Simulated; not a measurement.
# O_i in In₂O₃: formation energy and charge states

An O interstitial, placed in a void with 6 neighbours (O_i) in In₂O₃ (R3̄c), in a supercell of 80 atoms. The total energies were computed with r²SCAN. Formation energies are given with chemical potentials of the pure elements. For O this is the O-rich limit, where the defect costs the least; under In-rich conditions every energy is 3.04 eV higher. Each straight piece belongs to one charge state, whose charge is the slope; dots mark the transition levels.

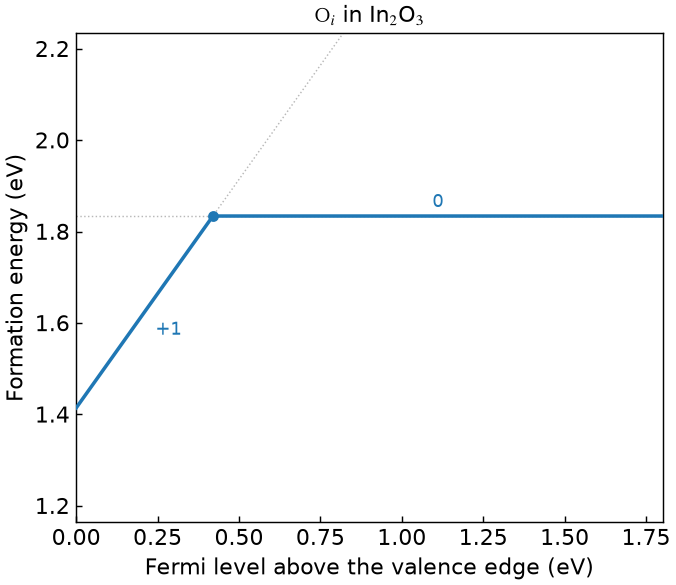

From the valence edge to the conduction edge the lowest charge state goes +1 → 0. The transition level is ε(+1/0) = 0.42 eV, counted from the valence edge.

Charge states from +1 to −2 were run. Only this site was run; in some charge states another one may be lower. The corrections for finite cell size reach 0.33 eV. The gap is 1.80 eV in r²SCAN, as a rule still less than the measured one.

Wall times in the study that this comes from, which may hold more runs than are used here, on shared hosts:

| run | level | formula | atoms | charge | k-mesh | cutoff | hardware | runs | wall time |
| --- | --- | --- | --- | --- | --- | --- | --- | --- | --- |
| cell relaxation | r2SCAN | In2O3 | 10 | 0 | 6×6×6 | 500 eV | 1 × NVIDIA GB200 (shared by up to 2 runs) with 32 threads of Arm Neoverse V2 | 1 | 5.9 s |
| SCF | r2SCAN | In2O3 | 10 | 0 | 6×6×6 | 500 eV | 1 × NVIDIA GB200 (shared by up to 2 runs) with 32 threads of Arm Neoverse V2 | 1 | 1.1 s |
| SCF | r2SCAN | In2O3 | 80 | 0 | 1×1×1 | 500 eV | 1 × NVIDIA GB200 (shared by up to 2 runs) with 32 threads of Arm Neoverse V2 | 1 | 2 s |
| relaxation of atoms | r2SCAN | In2O3 | 80 | 0 | 1×1×1 | 500 eV | 1 × NVIDIA GB200 (shared by up to 2 runs) with 32 threads of Arm Neoverse V2 | 2 | 3.2 to 4.2 s each |
| relaxation of atoms | r2SCAN | In32O49 | 81 | -2 to 0 | 1×1×1 | 500 eV | 1 × NVIDIA GB200 (shared by up to 2 runs) with 32 threads of Arm Neoverse V2 | 2 | 12 to 14 s each |
| relaxation of atoms | r2SCAN, spin-polarised | In32O49 | 81 | -2 to +1 | 1×1×1 | 500 eV | 1 × NVIDIA GB200 (shared by up to 2 runs) with 32 threads of Arm Neoverse V2 | 4 | 11 to 34 s each |
| relaxation of atoms and bands | r2SCAN | In2O3 | 10 | 0 | 2×2×2 | 500 eV | 1 × NVIDIA GB200 (shared by up to 2 runs) with 32 threads of Arm Neoverse V2 | 1 | 2.7 s |
| SCF, from a saved state | r2SCAN | In32O49 | 81 | -2 to 0 | 2×2×2 | 500 eV | 1 × NVIDIA GB200 (shared by up to 2 runs) with 32 threads of Arm Neoverse V2 | 6 | 3.3 to 4.4 s each |
| SCF and fields at the nuclei, from a saved state | r2SCAN, spin-polarised | In32O49 | 81 | -2 to +1 | 2×2×2 | 500 eV | 1 × NVIDIA GB200 (shared by up to 2 runs) with 32 threads of Arm Neoverse V2 | 4 | 10 to 11 s each |
| SCF and bands | r2SCAN | In2O3 | 10 | 0 | 4×4×4 | 500 eV | 1 × NVIDIA GB200 (shared by up to 2 runs) with 32 threads of Arm Neoverse V2 | 1 | 2.7 s |
| place-levels (post-processing) | r2SCAN | In32O49 | 81 | 0 | – | – | 32 threads of Arm Neoverse V2 | 1 | 0.56 s |

Each time is that of one step. Some steps read the files of earlier runs, which need not all be listed here.
